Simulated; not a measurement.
## Molecular dynamics, with input and output: CH7BGeO2 (part 1 of 4)

- system: CH7BGeO2, SMILES [CH3][GeH2][B](O)O
- method: RKS revPBE-d4/6-31G*

The geometry comes from this level: PBE0-D4/def2-TZVP. Figures and captions count atoms from 1; the log counts them from 0 in places.

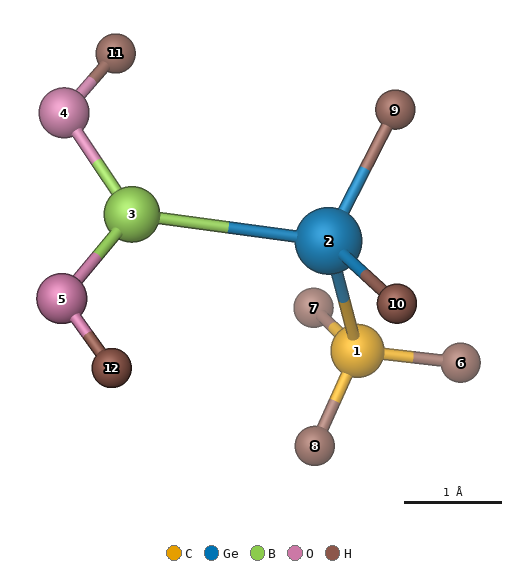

Figure 1. The structure as given in the input (ball-and-stick view, seen at a tilt; atoms are numbered from 1 in the order of the input). Sticks mark near contacts. Bond lengths as drawn: B–Ge 2.09 Å, B–O 1.36 Å, C–Ge 1.96 Å, C–H 1.09 Å, Ge–H 1.55 Å and H–O 0.96 Å.

The input
```yaml
crystal:
  periodic: [false, false, false]
  atoms:
    - {symbol: C, position_ang: [-1.224419, 1.398286, -0.134736]}
    - {symbol: Ge, position_ang: [0.359761, 0.506917, 0.608897]}
    - {symbol: B, position_ang: [0.696994, -1.360199, -0.273633]}
    - {symbol: O, position_ang: [0.199755, -2.513220, 0.248026]}
    - {symbol: O, position_ang: [1.406000, -1.509823, -1.424307]}
    - {symbol: H, position_ang: [-1.375571, 2.365416, 0.345342]}
    - {symbol: H, position_ang: [-2.113340, 0.786450, 0.024121]}
    - {symbol: H, position_ang: [-1.102610, 1.556311, -1.207171]}
    - {symbol: H, position_ang: [0.158649, 0.356861, 2.134982]}
    - {symbol: H, position_ang: [1.577240, 1.437891, 0.404327]}
    - {symbol: H, position_ang: [-0.275167, -2.389077, 1.070524]}
    - {symbol: H, position_ang: [1.769709, -0.690912, -1.762474]}
basis:
  gaussian: {orbitals: "6-31G*"}
hamiltonian: {xc: {name: revPBE}, dispersion: d4}
md: {timestep: 0.5 fs, n_steps: 50, ensemble: nvt_nose_hoover, temperature: 700, initial_velocities: maxwell_boltzmann, seed: 486}
```

Hardware: 4 threads of Arm Neoverse V2, 23 GiB of memory available, shared host.

Launched with:
```bash
dft run in.yaml --threads 4 --pin off --events-out ev --progress --plain --max-ram 10444MiB
```

The program's output
```
Functional definition: revPBE
  name "revPBE"
  cite "Zhang & Yang, Phys. Rev. Lett. 80, 890 (1998) doi:10.1103/PhysRevLett.80.890"
  cite "Perdew, Burke & Ernzerhof, Phys. Rev. Lett. 77, 3865 (1996) doi:10.1103/PhysRevLett.77.3865"
  parameter kappa = 1.245
  parameter beta = 0.06672455060314922
  exchange = pbe_x(kappa = kappa, mu = beta*pi^2/3)
  correlation = pbe_c(beta = beta)
1257 factors; their error is unknown
mean field evaluation 1: about -62416.1004 eV, gradient 8.0e1 eV
mean field evaluation 2: about -62386.3542 eV, gradient 1.4e2 eV
mean field evaluation 4: about -62427.9978 eV, gradient 8.4e0 eV
mean field evaluation 8: about -62428.1547 eV, gradient 1.3e-1 eV
mean field evaluation 16: about -62428.1011 eV, gradient 3.1e-4 eV
mean field -62428.10111780 eV, -2294.1904007922 hartree, gradient 3.0e-5 eV, S^2 0.000000; 0 other end points of the search recorded, 0 dependent functions left out
the calculation of the forces begins
reference -62428.10116215 eV, -2294.1904024221 hartree; 33, 33 occupied and 76, 76 virtual orbitals, 1257 factors
md step     0: t =     0.00 fs  T =   700.0 K  F+E_penalty+E_count = -62428.74811146 eV  E_kin = 0.904820 eV  conserved = -62427.84329146 eV  (28 SCF iters)
these checks for a lower state are left out or cut short: starts, cluster_reference, orbital_swaps, neighbouring_geometries, increment
1257 factors; their error is unknown
mean field -62428.09727240 eV, -2294.1902594766 hartree, gradient 1.2e-5 eV, S^2 0.000000; 0 other end points of the search recorded, 0 dependent functions left out
the calculation of the forces begins
reference -62428.09731670 eV, -2294.1902611044 hartree; 33, 33 occupied and 76, 76 virtual orbitals, 1257 factors
md step     1: t =     0.50 fs  T =   697.4 K  F+E_penalty+E_count = -62428.74470095 eV  E_kin = 0.901399 eV  conserved = -62427.84330202 eV  (28 SCF iters, 3 dispersion substeps)
[... from here on the SCF iterations and repeated set-up lines of each step are left out, up to the last step ...]
md step     2: t =     1.00 fs  T =   678.8 K  F+E_penalty+E_count = -62428.72044706 eV  E_kin = 0.877416 eV  conserved = -62427.84303162 eV  (28 SCF iters, 3 dispersion substeps)
md step     3: t =     1.50 fs  T =   647.6 K  F+E_penalty+E_count = -62428.67966007 eV  E_kin = 0.837070 eV  conserved = -62427.84259214 eV  (29 SCF iters, 3 dispersion substeps)
md step     4: t =     2.00 fs  T =   608.9 K  F+E_penalty+E_count = -62428.62924151 eV  E_kin = 0.787081 eV  conserved = -62427.84216731 eV  (30 SCF iters, 3 dispersion substeps)
md step     5: t =     2.50 fs  T =   567.9 K  F+E_penalty+E_count = -62428.57594315 eV  E_kin = 0.734063 eV  conserved = -62427.84189612 eV  (30 SCF iters, 3 dispersion substeps)
md step     6: t =     3.00 fs  T =   528.0 K  F+E_penalty+E_count = -62428.52424220 eV  E_kin = 0.682473 eV  conserved = -62427.84180079 eV  (30 SCF iters, 3 dispersion substeps)
md step     7: t =     3.50 fs  T =   490.6 K  F+E_penalty+E_count = -62428.47590376 eV  E_kin = 0.634147 eV  conserved = -62427.84181085 eV  (30 SCF iters, 3 dispersion substeps)
md step     8: t =     4.00 fs  T =   455.8 K  F+E_penalty+E_count = -62428.43093258 eV  E_kin = 0.589172 eV  conserved = -62427.84184363 eV  (29 SCF iters, 3 dispersion substeps)
md step     9: t =     4.50 fs  T =   423.2 K  F+E_penalty+E_count = -62428.38877902 eV  E_kin = 0.547037 eV  conserved = -62427.84186286 eV  (30 SCF iters, 3 dispersion substeps)
md step    10: t =     5.00 fs  T =   392.4 K  F+E_penalty+E_count = -62428.34896263 eV  E_kin = 0.507259 eV  conserved = -62427.84187057 eV  (29 SCF iters, 3 dispersion substeps)
md step    11: t =     5.50 fs  T =   363.2 K  F+E_penalty+E_count = -62428.31115012 eV  E_kin = 0.469499 eV  conserved = -62427.84187019 eV  (29 SCF iters, 3 dispersion substeps)
md step    12: t =     6.00 fs  T =   335.5 K  F+E_penalty+E_count = -62428.27520187 eV  E_kin = 0.433641 eV  conserved = -62427.84183949 eV  (29 SCF iters, 3 dispersion substeps)
md step    13: t =     6.50 fs  T =   309.6 K  F+E_penalty+E_count = -62428.24155485 eV  E_kin = 0.400160 eV  conserved = -62427.84173943 eV  (30 SCF iters, 3 dispersion substeps)
md step    14: t =     7.00 fs  T =   286.8 K  F+E_penalty+E_count = -62428.21179528 eV  E_kin = 0.370659 eV  conserved = -62427.84155277 eV  (30 SCF iters, 3 dispersion substeps)
md step    15: t =     7.50 fs  T =   269.2 K  F+E_penalty+E_count = -62428.18885772 eV  E_kin = 0.348030 eV  conserved = -62427.84132125 eV  (30 SCF iters, 3 dispersion substeps)
md step    16: t =     8.00 fs  T =   259.8 K  F+E_penalty+E_count = -62428.17632518 eV  E_kin = 0.335756 eV  conserved = -62427.84114719 eV  (30 SCF iters, 3 dispersion substeps)
md step    17: t =     8.50 fs  T =   260.2 K  F+E_penalty+E_count = -62428.17684445 eV  E_kin = 0.336369 eV  conserved = -62427.84114661 eV  (30 SCF iters, 3 dispersion substeps)
md step    18: t =     9.00 fs  T =   270.6 K  F+E_penalty+E_count = -62428.19035760 eV  E_kin = 0.349750 eV  conserved = -62427.84138471 eV  (30 SCF iters, 3 dispersion substeps)
md step    19: t =     9.50 fs  T =   287.9 K  F+E_penalty+E_count = -62428.21312359 eV  E_kin = 0.372192 eV  conserved = -62427.84183242 eV  (29 SCF iters, 3 dispersion substeps)
md step    20: t =    10.00 fs  T =   307.0 K  F+E_penalty+E_count = -62428.23819502 eV  E_kin = 0.396874 eV  conserved = -62427.84236340 eV  (30 SCF iters, 3 dispersion substeps)
md step    21: t =    10.50 fs  T =   321.7 K  F+E_penalty+E_count = -62428.25738854 eV  E_kin = 0.415801 eV  conserved = -62427.84279202 eV  (30 SCF iters, 3 dispersion substeps)
md step    22: t =    11.00 fs  T =   326.9 K  F+E_penalty+E_count = -62428.26414346 eV  E_kin = 0.422581 eV  conserved = -62427.84294514 eV  (30 SCF iters, 3 dispersion substeps)
md step    23: t =    11.50 fs  T =   321.0 K  F+E_penalty+E_count = -62428.25614336 eV  E_kin = 0.414967 eV  conserved = -62427.84274918 eV  (30 SCF iters, 3 dispersion substeps)
md step    24: t =    12.00 fs  T =   306.3 K  F+E_penalty+E_count = -62428.23639305 eV  E_kin = 0.395873 eV  conserved = -62427.84228675 eV  (30 SCF iters, 3 dispersion substeps)
md step    25: t =    12.50 fs  T =   287.9 K  F+E_penalty+E_count = -62428.21194384 eV  E_kin = 0.372135 eV  conserved = -62427.84177097 eV  (30 SCF iters, 3 dispersion substeps)
md step    26: t =    13.00 fs  T =   271.9 K  F+E_penalty+E_count = -62428.19068281 eV  E_kin = 0.351407 eV  conserved = -62427.84143254 eV  (30 SCF iters, 3 dispersion substeps)
md step    27: t =    13.50 fs  T =   262.1 K  F+E_penalty+E_count = -62428.17786678 eV  E_kin = 0.338831 eV  conserved = -62427.84138800 eV  (30 SCF iters, 3 dispersion substeps)
md step    28: t =    14.00 fs  T =   259.4 K  F+E_penalty+E_count = -62428.17432612 eV  E_kin = 0.335292 eV  conserved = -62427.84158886 eV  (30 SCF iters, 3 dispersion substeps)
md step    29: t =    14.50 fs  T =   261.5 K  F+E_penalty+E_count = -62428.17710339 eV  E_kin = 0.337989 eV  conserved = -62427.84188209 eV  (30 SCF iters, 3 dispersion substeps)
md step    30: t =    15.00 fs  T =   265.0 K  F+E_penalty+E_count = -62428.18170589 eV  E_kin = 0.342587 eV  conserved = -62427.84211275 eV  (30 SCF iters, 3 dispersion substeps)
md step    31: t =    15.50 fs  T =   267.3 K  F+E_penalty+E_count = -62428.18447776 eV  E_kin = 0.345519 eV  conserved = -62427.84219241 eV  (30 SCF iters, 3 dispersion substeps)
md step    32: t =    16.00 fs  T =   267.2 K  F+E_penalty+E_count = -62428.18402379 eV  E_kin = 0.345393 eV  conserved = -62427.84211479 eV  (30 SCF iters, 3 dispersion substeps)
md step    33: t =    16.50 fs  T =   265.5 K  F+E_penalty+E_count = -62428.18138471 eV  E_kin = 0.343195 eV  conserved = -62427.84193568 eV  (31 SCF iters, 3 dispersion substeps)
md step    34: t =    17.00 fs  T =   264.2 K  F+E_penalty+E_count = -62428.17922075 eV  E_kin = 0.341499 eV  conserved = -62427.84173768 eV  (30 SCF iters, 3 dispersion substeps)
md step    35: t =    17.50 fs  T =   265.6 K  F+E_penalty+E_count = -62428.18056208 eV  E_kin = 0.343275 eV  conserved = -62427.84158450 eV  (30 SCF iters, 3 dispersion substeps)
md step    36: t =    18.00 fs  T =   271.5 K  F+E_penalty+E_count = -62428.18779783 eV  E_kin = 0.350894 eV  conserved = -62427.84149780 eV  (30 SCF iters, 3 dispersion substeps)
md step    37: t =    18.50 fs  T =   282.9 K  F+E_penalty+E_count = -62428.20228349 eV  E_kin = 0.365727 eV  conserved = -62427.84146785 eV  (30 SCF iters, 3 dispersion substeps)
md step    38: t =    19.00 fs  T =   300.3 K  F+E_penalty+E_count = -62428.22442607 eV  E_kin = 0.388196 eV  conserved = -62427.84148632 eV  (31 SCF iters, 3 dispersion substeps)
md step    39: t =    19.50 fs  T =   323.3 K  F+E_penalty+E_count = -62428.25379731 eV  E_kin = 0.417872 eV  conserved = -62427.84156289 eV  (30 SCF iters, 3 dispersion substeps)
md step    40: t =    20.00 fs  T =   350.7 K  F+E_penalty+E_count = -62428.28901980 eV  E_kin = 0.453364 eV  conserved = -62427.84171685 eV  (31 SCF iters, 3 dispersion substeps)
md step    41: t =    20.50 fs  T =   380.7 K  F+E_penalty+E_count = -62428.32755181 eV  E_kin = 0.492135 eV  conserved = -62427.84195004 eV  (30 SCF iters, 3 dispersion substeps)
md step    42: t =    21.00 fs  T =   410.5 K  F+E_penalty+E_count = -62428.36573428 eV  E_kin = 0.530564 eV  conserved = -62427.84222611 eV  (31 SCF iters, 3 dispersion substeps)
md step    43: t =    21.50 fs  T =   436.8 K  F+E_penalty+E_count = -62428.39940526 eV  E_kin = 0.564568 eV  conserved = -62427.84246550 eV  (30 SCF iters, 3 dispersion substeps)
md step    44: t =    22.00 fs  T =   457.1 K  F+E_penalty+E_count = -62428.42511664 eV  E_kin = 0.590788 eV  conserved = -62427.84257090 eV  (30 SCF iters, 3 dispersion substeps)
md step    45: t =    22.50 fs  T =   470.3 K  F+E_penalty+E_count = -62428.44154442 eV  E_kin = 0.607952 eV  conserved = -62427.84248331 eV  (30 SCF iters, 3 dispersion substeps)
md step    46: t =    23.00 fs  T =   477.8 K  F+E_penalty+E_count = -62428.45028460 eV  E_kin = 0.617614 eV  conserved = -62427.84223621 eV  (29 SCF iters, 3 dispersion substeps)
md step    47: t =    23.50 fs  T =   482.4 K  F+E_penalty+E_count = -62428.45526978 eV  E_kin = 0.623567 eV  conserved = -62427.84196161 eV  (30 SCF iters, 3 dispersion substeps)
md step    48: t =    24.00 fs  T =   487.3 K  F+E_penalty+E_count = -62428.46078049 eV  E_kin = 0.629936 eV  conserved = -62427.84181306 eV  (30 SCF iters, 3 dispersion substeps)
md step    49: t =    24.50 fs  T =   494.4 K  F+E_penalty+E_count = -62428.46916722 eV  E_kin = 0.639008 eV  conserved = -62427.84185845 eV  (30 SCF iters, 3 dispersion substeps)
these checks for a lower state are left out or cut short: starts, cluster_reference, orbital_swaps, neighbouring_geometries, increment
1257 factors; their error is unknown
mean field -62427.83856807 eV, -2294.1807522679 hartree, gradient 1.5e-5 eV, S^2 0.000000; 0 other end points of the search recorded, 0 dependent functions left out
the calculation of the forces begins
reference -62427.83861286 eV, -2294.1807539137 hartree; 33, 33 occupied and 76, 76 virtual orbitals, 1257 factors
1257 factors; their error is unknown
mean field evaluation 416: about -62427.6799 eV, gradient 9.6e0 eV
mean field -62427.83856807 eV, -2294.1807522679 hartree, gradient 1.5e-5 eV, S^2 0.000000; 1 other end points of the search recorded, 0 dependent functions left out
the calculation of the forces begins
reference -62427.83861286 eV, -2294.1807539137 hartree; 33, 33 occupied and 76, 76 virtual orbitals, 1257 factors
md step    50: t =    25.00 fs  T =   503.1 K  F+E_penalty+E_count = -62428.47983387 eV  E_kin = 0.650246 eV  conserved = -62427.84203796 eV  (28 SCF iters, 3 dispersion substeps)
```

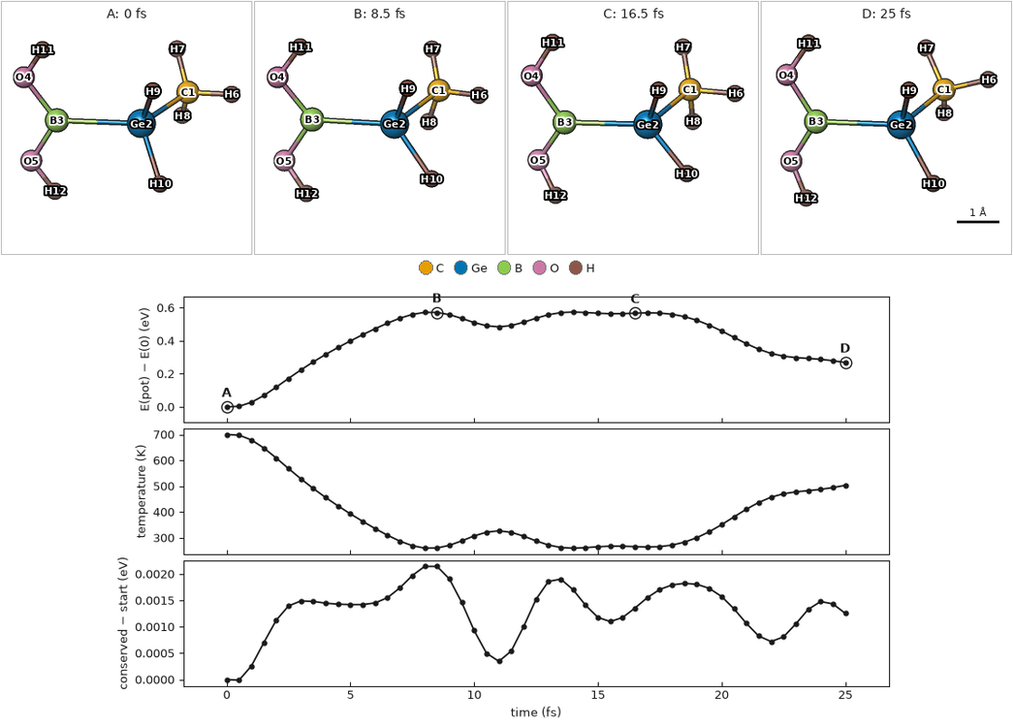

Figure 2. Frames of the molecular dynamics (ball-and-stick, seen at a tilt) above the curves, on which the letters mark them. The trajectory kept here has 51 frames over 25 fs. The temperature starts at 700 K, ranges from 259 to 700 K and averages 349 K over the second half. The potential energy ends 0.268 eV above its first value. The conserved quantity stays within 0.0022 eV. After an unweighted best fit of the last frame on the first, the root-mean-square displacement is 0.20 Å.

```
Total energy: -62428.47987866 eV, -2294.2043199971 hartree
Atom 0 at    -1.275682     1.297000    -0.171466 Å, force    -1.635560    -0.493067     2.259931 eV/Å
Atom 1 at     0.390533     0.515017     0.619372 Å, force     0.233408     0.594495     0.181840 eV/Å
Atom 2 at     0.735259    -1.367501    -0.261313 Å, force     0.115670     1.211017    -0.179560 eV/Å
Atom 3 at     0.114862    -2.464512     0.258436 Å, force    -0.404054    -0.675805    -0.093770 eV/Å
Atom 4 at     1.393125    -1.496475    -1.463060 Å, force    -0.398613    -1.453545     0.174044 eV/Å
Atom 5 at    -1.655782     2.158663     0.472608 Å, force     0.545372    -0.649457    -0.782249 eV/Å
Atom 6 at    -2.120996     0.544936    -0.157120 Å, force     0.640922     0.332128     0.118836 eV/Å
Atom 7 at    -1.187304     1.577152    -1.191632 Å, force     0.465905     0.616075    -1.273244 eV/Å
Atom 8 at     0.202061     0.255825     2.190257 Å, force    -0.050796     0.283740    -0.449900 eV/Å
Atom 9 at     1.445175     1.735126     0.437018 Å, force    -0.287581    -0.761757     0.141386 eV/Å
Atom 10 at    -0.563596    -2.289456     0.944947 Å, force     0.452129     0.159109    -0.139320 eV/Å
Atom 11 at     2.054398    -0.842708    -1.685787 Å, force     0.323198     0.837065     0.042005 eV/Å
Dipole moment:    -0.075617     0.150143     0.017773 e Å
```

Trajectory as extended XYZ (Å, eV, eV/Å), 51 frames, from step=0 to step=50
```
12
Properties=species:S:1:pos:R:3:forces:R:3 step=0 time_fs=0.0 energy=-62428.74811 temperature=700.0
C    -1.2244    1.3983   -0.1347    0.0151   0.0226   0.0250
Ge    0.3598    0.5069    0.6089    0.0929  -0.2775  -0.0948
B     0.6970   -1.3602   -0.2736   -0.0848   0.6956   0.3564
O     0.1998   -2.5132    0.2480    0.0956  -0.8879  -0.4164
O     1.4060   -1.5098   -1.4243    0.1305  -0.8577  -0.4649
H    -1.3756    2.3654    0.3453   -0.0622   0.3430   0.1634
H    -2.1133    0.7864    0.0241   -0.3047  -0.2164   0.0615
H    -1.1026    1.5563   -1.2072    0.0505   0.0535  -0.3713
H     0.1586    0.3569    2.1350   -0.0361   0.0091   0.2889
H     1.5772    1.4379    0.4043    0.2130   0.1984  -0.0151
H    -0.2752   -2.3891    1.0705   -0.3669   0.1992   0.6658
H     1.7697   -0.6909   -1.7625    0.2570   0.7179  -0.1985
12
Properties=species:S:1:pos:R:3:forces:R:3 step=1 time_fs=0.5 energy=-62428.74470 temperature=697.4
C    -1.2243    1.3942   -0.1349   -0.2124   0.0408   0.6774
Ge    0.3604    0.5071    0.6082    0.0661  -0.2765   0.1431
B     0.6935   -1.3598   -0.2690    0.1855   0.7834   0.0277
O     0.2002   -2.5113    0.2472    0.0508  -0.9983  -0.4004
O     1.4049   -1.5107   -1.4259    0.1465  -0.5290  -0.3941
H    -1.3633    2.3621    0.3679   -0.0608   0.0987  -0.0865
H    -2.1257    0.7878    0.0111   -0.1355  -0.1260   0.0879
H    -1.0871    1.5371   -1.1931    0.0848   0.2535  -0.8495
H     0.1522    0.3568    2.1446   -0.0017   0.0187   0.1270
H     1.5622    1.4653    0.4106    0.1833   0.1301  -0.0192
H    -0.2865   -2.3817    1.0598   -0.4319   0.1772   0.7655
H     1.7847   -0.6869   -1.7531    0.1253   0.4275  -0.0788
12
Properties=species:S:1:pos:R:3:forces:R:3 step=2 time_fs=1.0 energy=-62428.72045 temperature=678.8
C    -1.2242    1.3902   -0.1350   -0.4545   0.0662   1.2790
Ge    0.3611    0.5072    0.6076    0.0518  -0.2619   0.3772
B     0.6901   -1.3593   -0.2644    0.4491   0.8666  -0.2916
O     0.2006   -2.5095    0.2464   -0.0603  -1.0900  -0.2731
O     1.4038   -1.5116   -1.4276    0.1984  -0.1532  -0.3385
H    -1.3512    2.3591    0.3902   -0.0654  -0.1402  -0.3408
H    -2.1384    0.7889   -0.0017    0.0475  -0.0274   0.1120
H    -1.0714    1.5184   -1.1811    0.1243   0.4328  -1.2719
H     0.1458    0.3568    2.1545    0.0333   0.0276  -0.0307
H     1.5475    1.4931    0.4169    0.1424   0.0505  -0.0219
H    -0.2989   -2.3739    1.0509   -0.4296   0.1383   0.7515
H     1.8000   -0.6818   -1.7438   -0.0370   0.0906   0.0487
12
Properties=species:S:1:pos:R:3:forces:R:3 step=3 time_fs=1.5 energy=-62428.67966 temperature=647.6
C    -1.2242    1.3861   -0.1348   -0.6810   0.0945   1.7458
Ge    0.3618    0.5073    0.6070    0.0480  -0.2346   0.6016
B     0.6868   -1.3585   -0.2598    0.7015   0.9405  -0.5964
O     0.2011   -2.5079    0.2455   -0.2374  -1.1581  -0.0448
O     1.4027   -1.5126   -1.4293    0.2650   0.2219  -0.2795
H    -1.3392    2.3557    0.4117   -0.0779  -0.3497  -0.5829
H    -2.1510    0.7899   -0.0142    0.2292   0.0687   0.1351
H    -1.0554    1.5008   -1.1721    0.1559   0.5822  -1.5718
H     0.1394    0.3569    2.1644    0.0678   0.0350  -0.1784
H     1.5332    1.5210    0.4231    0.0939  -0.0382  -0.0237
H    -0.3123   -2.3658    1.0439   -0.3576   0.0820   0.6316
H     1.8152   -0.6765   -1.7345   -0.2074  -0.2444   0.1633
12
Properties=species:S:1:pos:R:3:forces:R:3 step=4 time_fs=2.0 energy=-62428.62924 temperature=608.9
C    -1.2243    1.3821   -0.1343   -0.8629   0.1223   2.0096
Ge    0.3625    0.5074    0.6063    0.0523  -0.1957   0.8115
B     0.6836   -1.3576   -0.2554    0.9384   0.9996  -0.8827
O     0.2015   -2.5065    0.2446   -0.4670  -1.2004   0.2549
O     1.4016   -1.5135   -1.4311    0.3269   0.5583  -0.2041
H    -1.3275    2.3514    0.4318   -0.0987  -0.5139  -0.7988
H    -2.1630    0.7911   -0.0264    0.3962   0.1537   0.1578
H    -1.0390    1.4846   -1.1669    0.1644   0.6969  -1.6942
H     0.1333    0.3570    2.1738    0.1010   0.0406  -0.3120
H     1.5192    1.5488    0.4292    0.0416  -0.1333  -0.0252
H    -0.3266   -2.3575    1.0383   -0.2269   0.0109   0.4325
H     1.8300   -0.6718   -1.7248   -0.3653  -0.5390   0.2507
```

Time and hardware: the run behind this (12 atoms in its input) took 56 s of wall time on 4 threads of Arm Neoverse V2. The machine was shared with other jobs. The program was a development build.
